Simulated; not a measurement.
## Charge state +1 of Sn_Ba in BaSnF6 (R-3)

One charge state (+1) of a antisite in BaSnF6 (R-3), run in a cell of 64 host atoms with 1 Ba taken out and 1 Sn put in.

Calculated with an electronic-structure code; plane-wave PAW DFT, PBEsol; relaxation and single points of a defect supercell at fixed charge in a uniform background.

## 1. The structure

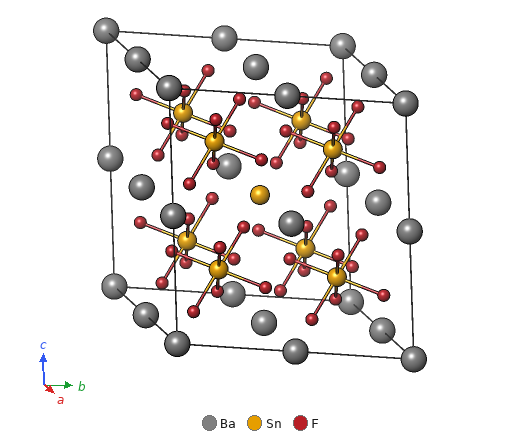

Start, viewed slightly off an axis; barium grey, tin orange, fluorine red. Some periodic images of atoms are drawn too.

The cell holds 64 atoms: 7 Ba, 9 Sn and 48 F. Cell: a = 9.874 Å, b = 9.874 Å, c = 9.874 Å, α = 97.5°, β = 97.5°, γ = 97.5°. It derives from BaSnF6 (space group R-3). Nearest the centre at fractional (0.500, 0.500, 0.500): Sn57 at 0.00 Å, F28 at 2.79 Å, F21 at 2.79 Å, F15 at 2.79 Å, F48 at 2.79 Å, F51 at 2.79 Å, F38 at 2.79 Å, F59 at 2.90 Å. The cell carries charge +1.

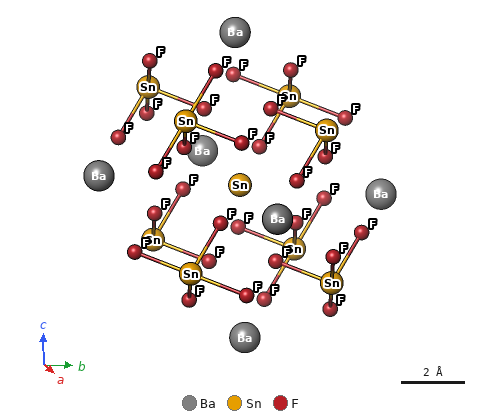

The atoms within 5 Å of the centre.

Structure file:

```xyz
64
Lattice="7.4210 4.2845 4.9054 -7.4210 4.2845 4.9054 0.0000 -8.5691 4.9054" Properties=species:S:1:pos:R:3 pbc="T T T"
Ba    0.0000    0.0000    0.0000
Sn    0.0000    0.0000    3.6791
F     0.3280   -1.5173    2.4463
F     1.1500    1.0427    2.4463
F     1.4780   -0.4746    4.9118
F    -1.1500   -1.0427    4.9118
F    -0.3280    1.5173    4.9118
F    -1.4780    0.4746    2.4463
Ba    0.0000   -4.2845    2.4527
Sn    0.0000   -4.2845    6.1318
F     0.3280   -5.8018    4.8990
F     1.1500   -3.2418    4.8990
F     1.4780   -4.7591    7.3646
F    -1.1500   -5.3272    7.3646
F    -0.3280   -2.7673    7.3646
F    -1.4780   -3.8100    4.8990
Ba   -3.7105    2.1423    2.4527
Sn   -3.7105    2.1423    6.1318
F    -3.3825    0.6250    4.8990
F    -2.5605    3.1850    4.8990
F    -2.2325    1.6677    7.3646
F    -4.8605    1.0996    7.3646
F    -4.0385    3.6596    7.3646
F    -5.1885    2.6168    4.8990
Ba   -3.7105   -2.1423    4.9054
Sn   -3.7105   -2.1423    8.5845
F    -3.3825   -3.6596    7.3518
F    -2.5605   -1.0996    7.3518
F    -2.2325   -2.6168    9.8173
F    -4.8605   -3.1850    9.8173
F    -4.0385   -0.6250    9.8173
F    -5.1885   -1.6677    7.3518
Ba    3.7105    2.1423    2.4527
Sn    3.7105    2.1423    6.1318
F     4.0385    0.6250    4.8990
F     4.8605    3.1850    4.8990
F     5.1885    1.6677    7.3646
F     2.5605    1.0996    7.3646
F     3.3825    3.6596    7.3646
F     2.2325    2.6168    4.8990
Ba    3.7105   -2.1423    4.9054
Sn    3.7105   -2.1423    8.5845
F     4.0385   -3.6596    7.3518
F     4.8605   -1.0996    7.3518
F     5.1885   -2.6168    9.8173
F     2.5605   -3.1850    9.8173
F     3.3825   -0.6250    9.8173
F     2.2325   -1.6677    7.3518
Ba    0.0000    4.2845    4.9054
Sn    0.0000    4.2845    8.5845
F     0.3280    2.7673    7.3518
F     1.1500    5.3272    7.3518
F     1.4780    3.8100    9.8173
F    -1.1500    3.2418    9.8173
F    -0.3280    5.8018    9.8173
F    -1.4780    4.7591    7.3518
Sn    0.0000    0.0000    7.3582
Sn    0.0000    0.0000   11.0372
F     0.3280   -1.5173    9.8045
F     1.1500    1.0427    9.8045
F     1.4780   -0.4746   12.2700
F    -1.1500   -1.0427   12.2700
F    -0.3280    1.5173   12.2700
F    -1.4780    0.4746    9.8045
```

Screening for the image-charge correction: ε∞ = (2.44, 2.44, 2.55), ε0 = (10.54, 10.54, 10.08), from a response run on this crystal (DFPT, PBEsol) at that run's own cell.

The cell's shortest repeat is 9.9 Å.

The run is spin-polarised, with the moment locked to 1 μB.

## 2. Relaxing the atoms, PBEsol

Random displacements of about 0.05 Å break the site symmetry at the start, so that the relaxation can reach a distorted minimum if there is one. Forces are taken at one point at (¼, ¼, ¼). The cell holds 1 electron fewer than the neutral one, with a uniform background that keeps it neutral on the whole. The electron count is odd, so at least one spin is unpaired; this run locks the moment at 1 μB.

qp1_M1.relax/input.yaml

```yaml
crystal:
  lattice:
    - [3.71051528, 2.14226698, 2.45272063]
    - [-3.71051528, 2.14226698, 2.45272063]
    - [0.0, -4.28453401, 2.45272058]
  atoms:
    - { symbol: Ba, position: [0.0, 0.0, 0.0] }
    - { symbol: Sn, position: [0.5, 0.5, 0.5] }
    - { symbol: F, position: [0.25862019, 0.17021854, 0.56854978] }
    - { symbol: F, position: [0.56854978, 0.25862019, 0.17021854] }
    - { symbol: F, position: [0.82978146, 0.43145022, 0.74137981] }
    - { symbol: F, position: [0.43145022, 0.74137981, 0.82978146] }
    - { symbol: F, position: [0.74137981, 0.82978146, 0.43145022] }
    - { symbol: F, position: [0.17021854, 0.56854978, 0.25862019] }
  supercell: [2, 2, 2]
  defects: [{ substitution: { at: 56, symbol: Sn } }]
total_charge: 1
basis:
  ecutwfc: 420
  xc_grid: 2
hamiltonian:
  xc: pbesol
kpoints:
  mp_grid: { grid: [1, 1, 1], shift: [0.25, 0.25, 0.25] }
magnetization:
  spin_polarized: true
  initial_magnetization: 1
  spin_locking: { lock_magnetization: hard }
scf:
  occupations: { method: fixed }
  max_iter: 60
output:
  forces: true
  charged_corrections:
    epsilon: [2.44, 2.44, 2.55]
    static_epsilon: [10.54, 10.54, 10.08]
relax:
  f_tol: 0.02
  max_steps: 80
  random_displacement: { amplitude: 0.05, seed: 9210 }
checkpoint:
  write: "../qp1_M1.relax.run"
  compress: false
  write_wavefunctions: true
  write_every: 100000
```

The run is started by

```console
$ dft run input.yaml --threads 4 --pin off --max-ram 7536MiB --backend cpu --events-out ev --progress --plain --runs-dir out
```

Numbers of over 12 decimals in the logs are rounded to 6 here.

The log of the run:

```text
[... repeated set-up lines and file paths are left out, and long positions are rounded to six places ...]
Engine: dft, aarch64-unknown-linux-gnu
Pseudopotentials: kind: paw
Pseudopotential: Ba, paw, valence charge 10, recommended cutoff 420 eV (normal), Ba.paw
Pseudopotential: Sn, paw, valence charge 14, recommended cutoff 420 eV (normal), Sn.paw
Pseudopotential: F, paw, valence charge 7, recommended cutoff 420 eV (normal), F.paw
Functional definition: PBEsol
  exchange = pbesol_x
  correlation = pbesol_c
Crystal: 64 atoms, lattice volume = 935.830 Å³
Basis set: ecut = 420 eV, 18341 PW (Γ), exchange–correlation on 144×144×144 points (8 copies of the dense FFT grid, shifted against one another)
Bands: 330, of which v1, the nominal top of the filled ones, is band 266 counted from 1 (265 counted from 0)
Symmetry: 1 space group operations
k-points: 1
Non-local potential: Ba, projectors of the file, l = 0: 3, l = 1: 2, l = 2: 2, l = 3: 2
Non-local potential: Sn, projectors of the file, l = 0: 2, l = 1: 2, l = 2: 2, l = 3: 2
Non-local potential: F, projectors of the file, l = 0: 2, l = 1: 2, l = 2: 1
PAW form: soft (Blöchl's): semilocal exchange-correlation on the pseudo side does not see the compensation charge
PAW frozen core: Ba, regenerated for the run's functional, and the local potential with it (the file was generated under x = pbe(κ = 0.804, μ = 0.219515), c = pbe(β = 0.066725))
PAW frozen core: Sn, regenerated for the run's functional, and the local potential with it (the file was generated under x = pbe(κ = 0.804, μ = 0.219515), c = pbe(β = 0.066725))
PAW frozen core: F, regenerated for the run's functional, and the local potential with it (the file was generated under x = pbe(κ = 0.804, μ = 0.219515), c = pbe(β = 0.066725))
PAW one-centre angular grid: Ba, 194 points (default); XC on 64 Gauss nodes
PAW one-centre angular grid: Sn, 590 points (default); XC on 64 Gauss nodes
PAW one-centre angular grid: F, 110 points (default); XC on 64 Gauss nodes
Initial density: superposition of atomic densities (chi_scale 0.1, normalization cell, long waves kept (reshape's long-wave potential 0.10 eV rms))
Starting moments: Σ|m| = 1 μB on 64 of 64 sites
Initial wavefunctions: pseudopotential atomic-orbital guess
Functional: x = pbesol(κ = 0.804, μ = 0.123457), c = pbesol(β = 0.046)
SCF iter   1: F=—  HF=-133102.773580 eV  |F-HF|=—  |Δ(HF+E_count)|=         —  Δρ=5.46e-2 (↑5.20e-2 ↓5.46e-2)  dr2=9.62e1  dr2_m=3.49e-1  M=1.000 μB ∫|m|=1.084 μB  β_m=0.30  ethr=3.10e-3  ⟨swp⟩=6.0  Hψ=2488  notcnv=0  defer=116
preconditioner: auto → Resta (q_TF=auto, 2.482 Å⁻¹)  ε∞=3.7  [insulator: Δε(μ)=0.176 eV  Ē_g=16.927 eV  n_scr=230 (ndim 8)  ℏωp=27.6 eV  f_vac=0.000  ε∞_Penn≈3.7]
spin=Collinear: Resta preconditioning applied to the charge; magnetization (m = ρ↑ − ρ↓) channel mixes plain (no charge-response kernel on spin).
SCF iter   2: F=—  HF=-133080.942266 eV  |F-HF|=—  |Δ(HF+E_count)|=    2.18e1  Δρ=2.69e-2 (↑2.53e-2 ↓2.69e-2)  dr2=3.03e1  dr2_m=1.15e-1  M=1.000 μB ∫|m|=1.096 μB  β_m=0.42  ethr=3.10e-3  ⟨swp⟩=4.0  Hψ=1235  notcnv=0  defer=119
SCF iter   3: F=—  HF=-133071.348773 eV  |F-HF|=—  |Δ(HF+E_count)|=    9.59e0  Δρ=2.48e-2 (↑1.15e-2 ↓2.48e-2)  dr2=1.37e1  dr2_m=7.87e-1  M=1.000 μB ∫|m|=1.117 μB  β_m=0.45  ethr=3.10e-3  ⟨swp⟩=4.0  Hψ=1109  notcnv=0  defer=122
SCF iter   4: F=—  HF=-133068.926057 eV  |F-HF|=—  |Δ(HF+E_count)|=    2.42e0  Δρ=1.66e-2 (↑6.94e-3 ↓1.66e-2)  dr2=5.09e0  dr2_m=3.90e-1  M=1.000 μB ∫|m|=1.120 μB  β_m=0.45  ethr=2.58e-3  ⟨swp⟩=2.5  Hψ=1236  notcnv=0  defer=123
SCF iter   5: F=—  HF=-133068.024640 eV  |F-HF|=—  |Δ(HF+E_count)|=   9.01e-1  Δρ=1.18e-2 (↑4.79e-3 ↓1.18e-2)  dr2=2.12e0  dr2_m=1.83e-1  M=1.000 μB ∫|m|=1.127 μB  β_m=0.41  ethr=9.59e-4  ⟨swp⟩=3.0  Hψ=1070  notcnv=0  defer=124
SCF iter   6: F=—  HF=-133067.714947 eV  |F-HF|=—  |Δ(HF+E_count)|=   3.10e-1  Δρ=1.38e-2 (↑2.39e-3 ↓1.38e-2)  dr2=2.24e0  dr2_m=3.99e-1  M=1.000 μB ∫|m|=1.131 μB  β_m=0.59  ethr=3.99e-4  ⟨swp⟩=2.0  Hψ=731  notcnv=0  defer=122
SCF iter   7: F=—  HF=-133067.733774 eV  |F-HF|=—  |Δ(HF+E_count)|=   1.88e-2  Δρ=9.88e-3 (↑2.82e-3 ↓9.88e-3)  dr2=1.30e0  dr2_m=1.61e-1  M=1.000 μB ∫|m|=1.118 μB  β_m=0.51  ethr=3.99e-4  ⟨swp⟩=3.0  Hψ=916  notcnv=0  defer=125
SCF iter   8: F=—  HF=-133067.674599 eV  |F-HF|=—  |Δ(HF+E_count)|=   5.92e-2  Δρ=5.94e-3 (↑1.10e-3 ↓5.94e-3)  dr2=4.14e-1  dr2_m=7.29e-2  M=1.000 μB ∫|m|=1.126 μB  β_m=0.56  ethr=2.45e-4  ⟨swp⟩=3.0  Hψ=547  notcnv=0  defer=125
SCF iter   9: F=—  HF=-133067.652815 eV  |F-HF|=—  |Δ(HF+E_count)|=   2.18e-2  Δρ=4.85e-3 (↑1.07e-3 ↓4.85e-3)  dr2=2.85e-1  dr2_m=4.49e-2  M=1.000 μB ∫|m|=1.116 μB  β_m=0.52  ethr=7.80e-5  ⟨swp⟩=3.5  Hψ=852  notcnv=0  defer=124
SCF iter  10: F=—  HF=-133067.646425 eV  |F-HF|=—  |Δ(HF+E_count)|=   6.39e-3  Δρ=5.44e-3 (↑5.66e-4 ↓5.44e-3)  dr2=3.27e-1  dr2_m=6.10e-2  M=1.000 μB ∫|m|=1.107 μB  β_m=0.47  ethr=5.37e-5  ⟨swp⟩=3.0  Hψ=742  notcnv=0  defer=125
SCF iter  11: F=—  HF=-133067.633879 eV  |F-HF|=—  |Δ(HF+E_count)|=   1.25e-2  Δρ=2.31e-3 (↑2.93e-4 ↓2.31e-3)  dr2=6.04e-2  dr2_m=1.21e-2  M=1.000 μB ∫|m|=1.109 μB  β_m=0.52  ethr=5.37e-5  ⟨swp⟩=2.5  Hψ=633  notcnv=0  defer=123
SCF iter  12: F=—  HF=-133067.631113 eV  |F-HF|=—  |Δ(HF+E_count)|=   2.77e-3  Δρ=2.20e-3 (↑2.85e-4 ↓2.20e-3)  dr2=5.30e-2  dr2_m=1.03e-2  M=1.000 μB ∫|m|=1.101 μB  β_m=0.44  ethr=1.14e-5  ⟨swp⟩=3.0  Hψ=555  notcnv=0  defer=125
SCF iter  13: F=—  HF=-133067.629371 eV  |F-HF|=—  |Δ(HF+E_count)|=   1.74e-3  Δρ=2.51e-3 (↑1.72e-4 ↓2.51e-3)  dr2=7.10e-2  dr2_m=1.36e-2  M=1.000 μB ∫|m|=1.101 μB  β_m=0.45  ethr=9.98e-6  ⟨swp⟩=3.0  Hψ=551  notcnv=0  defer=125
SCF iter  14: F=—  HF=-133067.626515 eV  |F-HF|=—  |Δ(HF+E_count)|=   2.86e-3  Δρ=2.85e-4 (↑1.50e-4 ↓2.85e-4)  dr2=9.54e-4  dr2_m=2.11e-4  M=1.000 μB ∫|m|=1.100 μB  β_m=0.48  ethr=9.98e-6  ⟨swp⟩=3.0  Hψ=550  notcnv=0  defer=125
SCF iter  15: F=—  HF=-133067.626839 eV  |F-HF|=—  |Δ(HF+E_count)|=   3.24e-4  Δρ=2.75e-4 (↑7.18e-5 ↓2.75e-4)  dr2=8.62e-4  dr2_m=1.74e-4  M=1.000 μB ∫|m|=1.100 μB  β_m=0.61  ethr=1.80e-7  ⟨swp⟩=2.0  Hψ=1083  notcnv=0  defer=125
SCF iter  16: F=—  HF=-133067.626952 eV  |F-HF|=—  |Δ(HF+E_count)|=   1.13e-4  Δρ=4.34e-4 (↑5.69e-5 ↓4.34e-4)  dr2=2.42e-3  dr2_m=3.58e-4  M=1.000 μB ∫|m|=1.101 μB  β_m=0.43  ethr=1.62e-7  ⟨swp⟩=2.0  Hψ=814  notcnv=0  defer=125  recentre
SCF iter  17: F=—  HF=-133067.626806 eV  |F-HF|=—  |Δ(HF+E_count)|=   1.46e-4  Δρ=1.38e-4 (↑2.48e-5 ↓1.38e-4)  dr2=2.00e-4  dr2_m=4.10e-5  M=1.000 μB ∫|m|=1.101 μB  β_m=0.42  ethr=1.62e-7  ⟨swp⟩=2.0  Hψ=809  notcnv=0  defer=125
[...]
relax step  10: F+E_penalty+E_count = -133069.72650214 eV  Δ(F+E_penalty+E_count) = -7.904e-3 eV  max|allowed force component| = 2.751e-1 eV/Å  Δτ_max = 0.2000 Å  (8 SCF iters, dr2 threshold 2.74e-6 eV, accepted)
relax step  11: F+E_penalty+E_count = -133069.74346613 eV  Δ(F+E_penalty+E_count) = -1.696e-2 eV  max|allowed force component| = 1.125e-1 eV/Å  Δτ_max = 0.0467 Å  (5 SCF iters, dr2 threshold 2.13e-5 eV, accepted)
relax step  12: F+E_penalty+E_count = -133069.75014006 eV  Δ(F+E_penalty+E_count) = -6.674e-3 eV  max|allowed force component| = 7.749e-2 eV/Å  Δτ_max = 0.1872 Å  (8 SCF iters, dr2 threshold 2.12e-6 eV, accepted)
relax step  13: F+E_penalty+E_count = -133069.52602505 eV  Δ(F+E_penalty+E_count) = +2.241e-1 eV  max|allowed force component| = 6.016e-1 eV/Å  Δτ_max = 0.1343 Å  (8 SCF iters, dr2 threshold 1.00e-6 eV, rejected (line search))
relax step  14: F+E_penalty+E_count = -133069.75903652 eV  Δ(F+E_penalty+E_count) = -8.896e-3 eV  max|allowed force component| = 2.860e-2 eV/Å  Δτ_max = 0.0672 Å  (10 SCF iters, accepted)
relax step  15: F+E_penalty+E_count = -133069.76129187 eV  Δ(F+E_penalty+E_count) = -2.255e-3 eV  max|allowed force component| = 6.562e-2 eV/Å  Δτ_max = 0.0976 Å  (9 SCF iters, accepted)
relax step  16: F+E_penalty+E_count = -133069.76158129 eV  Δ(F+E_penalty+E_count) = -2.894e-4 eV  max|allowed force component| = 4.302e-2 eV/Å  Δτ_max = 0.0338 Å  (7 SCF iters, dr2 threshold 5.86e-7 eV, accepted)
relax step  17: F+E_penalty+E_count = -133069.76417303 eV  Δ(F+E_penalty+E_count) = -2.592e-3 eV  max|allowed force component| = 1.367e-2 eV/Å  Δτ_max = 0.0410 Å  (7 SCF iters, dr2 threshold 7.95e-7 eV, accepted)
relax step  18: F+E_penalty+E_count = -133069.76417313 eV  Δ(F+E_penalty+E_count) = -9.593e-8 eV  max|allowed force component| = 1.367e-2 eV/Å  Δτ_max = 0.0000 Å  (3 SCF iters, accepted)
relax step  19: F+E_penalty+E_count = -133069.76453291 eV  Δ(F+E_penalty+E_count) = -3.598e-4 eV  max|allowed force component| = 2.221e-2 eV/Å  Δτ_max = 0.0463 Å  (8 SCF iters, accepted)
relax step  20: F+E_penalty+E_count = -133069.76480233 eV  Δ(F+E_penalty+E_count) = -2.694e-4 eV  max|allowed force component| = 8.908e-3 eV/Å  Δτ_max = 0.0149 Å  (6 SCF iters, dr2 threshold 4.93e-7 eV, accepted)
iter 1 solved again at ethr=1.78e-11 eV; its pass at ethr=3.10e-3 eV (dr2=9.47e-8 eV) is discarded
SCF iter   1: F=—  HF=-133069.764802 eV  |F-HF|=—  |Δ(HF+E_count)|=         —  Δρ=1.90e-6 (↑1.75e-6 ↓1.90e-6)  dr2=9.47e-8  dr2_m=9.97e-10  M=1.000 μB ∫|m|=1.103 μB  β_m=0.30  ethr=1.78e-11  ⟨swp⟩=1.0  Hψ=1628  notcnv=0  defer=112
SCF iter   2: F=-133069.764802 eV  HF=-133069.764802 eV  |F-HF|=1.25e-8  |Δ(HF+E_count)|=   2.21e-9  Δρ=8.91e-7 (↑8.63e-7 ↓8.91e-7)  dr2=3.09e-8  dr2_m=4.66e-10  M=1.000 μB ∫|m|=1.103 μB  ethr=1.78e-11  ⟨swp⟩=3.0  Hψ=1692  notcnv=0
SCF 21 converged in 2 iterations: F = -133069.764802 eV  dr2 = 3.09e-8
relax step  21: F+E_penalty+E_count = -133069.76480237 eV  Δ(F+E_penalty+E_count) = -3.635e-8 eV  max|allowed force component| = 8.913e-3 eV/Å  Δτ_max = 0.0000 Å  (2 SCF iters, accepted)
NSCF: frozen V_eff on 1 k-points
the band table was solved once a step of the walk had ended and its energy, with any forces and stress, was formed, with the checks that follow a solve (2901 applications of the Hamiltonian). They found nothing against the state; [...]
SCF converged after 2 iterations
Magnetization: 1.0000 μB (266.0000 up, 265.0000 down)
Absolute magnetization: 1.0501 μB (∫|ρ↑−ρ↓|, with the PAW one-centre terms)
Spin contamination: 0.0013 ħ² per cell (⟨S²⟩ above its minimum at these occupations)
Per-site moments (μB) at R_I (Å): [(2.8311336255127394e-5, 1.112947), (0.000110551, 0.805116), (9.421563276101803e-5, 0.814629), [... 61 left out ...]
Free energy (F): -133069.764802 eV
Harris-Foulkes:  -133069.764802 eV  (|F-HF|=1.25e-8)
Internal energy: -133069.764802 eV  (E = F + TS)
E sigma→0 (E₀):  -133069.764802 eV
Fermi energy:    4.471333 (↑ 4.471333, ↓ 3.349149) eV
--- Per-component energies (eV) ---
  E_band       = -2981.915542
  E_kinetic    = 12755.511889
  E_local      = -41400.771718  (includes V_loc(G=0)·N_el)
  E_nonlocal   = 3699.366006
  E_hartree    = 17689.368963
  E_xc         = -8311.595819
  E_vxc        = -6639.829188  (∫ρ·V_xc dr)
  E_paw        = -81970.055454  (= ΣΔE_a)
  E_vpaw       = -6775.029397  (= ΣTr[D̂ρ^β])
  E_aug_tail   = 0.097012  (compensation charges beyond the density's cutoff)
  E_ewald      = -35537.346518
  E_core_change = 5.660836  (= ΣΔE_core)
  E_smearing   = -0.000000  (= −TS)
  E_closure    = -0.000000  (closes the sum)
  E_deformation_potential = 14.116188  (in the stress; not in F)
  Σ components = -133069.764802   (vs F -133069.764802, Δ=0.00e0)
--- Forces (eV/Å), atoms counted from 1 ---
  atom   1  Ba    -0.00109385    -0.00204120    -0.00553361
  atom   2  Sn    -0.00140785    -0.00580816    -0.00677507
  [... 12 atoms left out ...]
  atom  15  F     -0.00011404    -0.00256275    -0.00172468
  [... 5 atoms left out ...]
  atom  21  F     -0.00480943     0.00176016    -0.00469656
  [... 6 atoms left out ...]
  atom  28  F     -0.00036401     0.00049159    -0.00055674
  [... 9 atoms left out ...]
  atom  38  F      0.00118089     0.00126273    -0.00305160
  [... 9 atoms left out ...]
  atom  48  F      0.00114616    -0.00055792    -0.00388347
  [... 2 atoms left out ...]
  atom  51  F     -0.00025215     0.00456848     0.00197142
  [... 5 atoms left out ...]
  atom  57  Sn    -0.00041105    -0.00605055     0.00391969
  [... 1 atom left out ...]
  atom  59  F     -0.00168756     0.00152563     0.00200197
  atom  60  F      0.00337544     0.00134962     0.00704358
  [... 3 atoms left out ...]
  atom  64  F     -0.00179521     0.00152592    -0.00388447
  max |Σ_I F_I| component: 9.49e-5 eV/Å
--- Charged-cell corrections in eV (Makov–Payne, q = +1.000 e, ε = [10.540, 10.540, 10.080]) ---
  F (periodic)     = -133069.764802  (uncorrected; the corrections below are reported, never added to it)
  E_corr1          = +0.201651  (monopole, q²α_M/2ε̄L, of the cell on which ε is isotropic)
  F Makov-Payne    = -133069.563151  (F + E_corr1; no measured alignment; for a localised charge, not one spread in a band: unchecked)
  no potential alignment in this run, which stands beside a crystal: run the host's input off dft write-host-input, and read the two finished runs by dft place-levels (neither reads a slab, a wire or a sheet, whose cell leaves a vacuum)
--- Band table (eV) ---
  k-point 0 ↑: bands = ["-19.7582", "-19.6489", "-19.6334", "-19.6164", [... 322 left out ...] "14.8818", "14.9871", "15.0423", "15.1220"]
  k-point 0 ↓: bands = ["-19.7582", "-19.6486", "-19.6333", "-19.6160", [... 322 left out ...] "14.8998", "14.9935", "15.0473", "15.1265"]
--- Relaxed structure (21 steps of the walk, 20 accepted, 0 SCFs on fresh bases) ---
  F+E_penalty+E_count = -133069.76480237 eV   max|allowed force component| = 8.913e-3 eV/Å
  atoms:
    - { symbol: Ba, position: [0.002831, 0.002739, -0.004831] }
    - { symbol: Sn, position: [0.250806, 0.244895, 0.264485] }
    [... 12 atoms left out ...]
    - { symbol: F, position: [0.364806, 0.415396, 0.721249] }
    [... 5 atoms left out ...]
    - { symbol: F, position: [0.427210, 0.685119, 0.374676] }
    [... 6 atoms left out ...]
    - { symbol: F, position: [0.282160, 0.633775, 0.585329] }
    [... 9 atoms left out ...]
    - { symbol: F, position: [0.671425, 0.372352, 0.401640] }
    [... 9 atoms left out ...]
    - { symbol: F, position: [0.583409, 0.281545, 0.631949] }
    [... 2 atoms left out ...]
    - { symbol: F, position: [0.633568, 0.582590, 0.277407] }
    [... 5 atoms left out ...]
    - { symbol: Sn, position: [0.533437, 0.518717, 0.435210] }
    [... 1 atom left out ...]
    - { symbol: F, position: [0.624944, 0.584828, 0.786346] }
    - { symbol: F, position: [0.727476, 0.619886, 0.555430] }
    [... 3 atoms left out ...]
    - { symbol: F, position: [0.572988, 0.797724, 0.637037] }
```

The job ended after 11 min (4 threads of Arm Neoverse V1, shared host; peak memory 3.4 GiB; 43 min of CPU time).

(Part 1 of 2 ends here.)

[Logs are printed without paths, hosts, clocks, repeated set-up lines and the standing remarks that a program may print on its own settings, such as how far it seeks lower states.]

[Hosts, paths, dates, database ids (printed as entryN), source tags and the programs' standing remarks are cut or masked in the printed files.]

[A defect's name tells the site on which it was built; relaxed atoms can leave that site.]

[For some hosts the program warned that the k-mesh of the response run may be too coarse for force constants and the static dielectric constant; such warnings are not shown here.]
